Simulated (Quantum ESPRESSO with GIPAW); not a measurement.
# Reading a static ¹³C powder pattern: CaC₂

CaC₂, orthorhombic, space group Immm (No. 71). The magnetic shielding tensors come from a GIPAW calculation (PBE, Quantum ESPRESSO), after the atoms had been relaxed in the given cell. Shifts (zero: tetramethylsilane) follow from the shieldings by a line fitted to 5 measured values of other solids, which scatter about it by 1.3 ppm. The plot shows what the C site would give in a powder that doesn't spin, from the shielding tensor alone; couplings to other nuclei are left out, and 6.3 ppm of broadening is added. The tensor is scaled by the slope of the line, as the shift is.

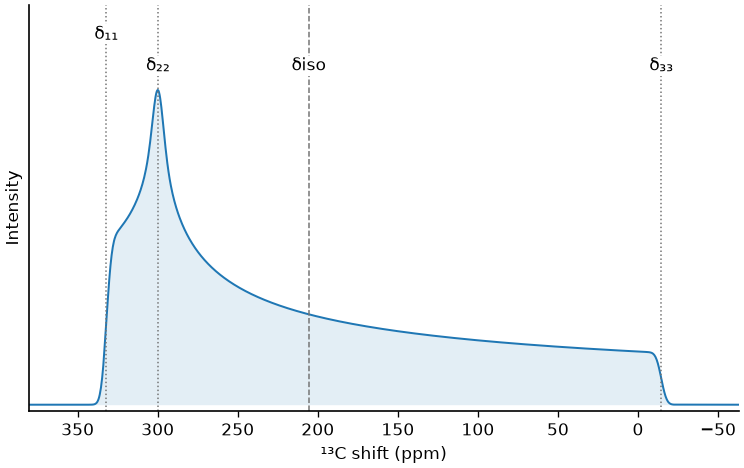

**At which shifts do the tensor's principal values lie?** 332.0, 299.8 and −14.6 ppm: the two ends and the peak between them.

**Where would the line stand under fast magic-angle spinning?** At their mean, 205.8 ppm.

**How large is the span?** 346.6 ppm.

Each C atom has one C at 1.26 Å. The most shielded direction (δ₃₃) points along the short bond to C. The structure is taken as given: this run doesn't tell whether it is the form that the compound takes at room conditions.

Wall times in the study that this comes from, which may hold more runs than are used here (PBE, CaC2, 3 atoms, k-mesh 8×8×8, cutoff 55 Ry), all on 2 MPI ranks of Arm Neoverse V2, shared host:

| program | run | wall time |
| --- | --- | --- |
| Quantum ESPRESSO's pw.x | SCF | 44 s |
| Quantum ESPRESSO's gipaw.x | NMR shieldings | 10 min |

Each time is that of one step. Some steps read the files of earlier runs, which need not all be listed here.

[This study's Quantum ESPRESSO runs used a patched development version (8.0dev).]
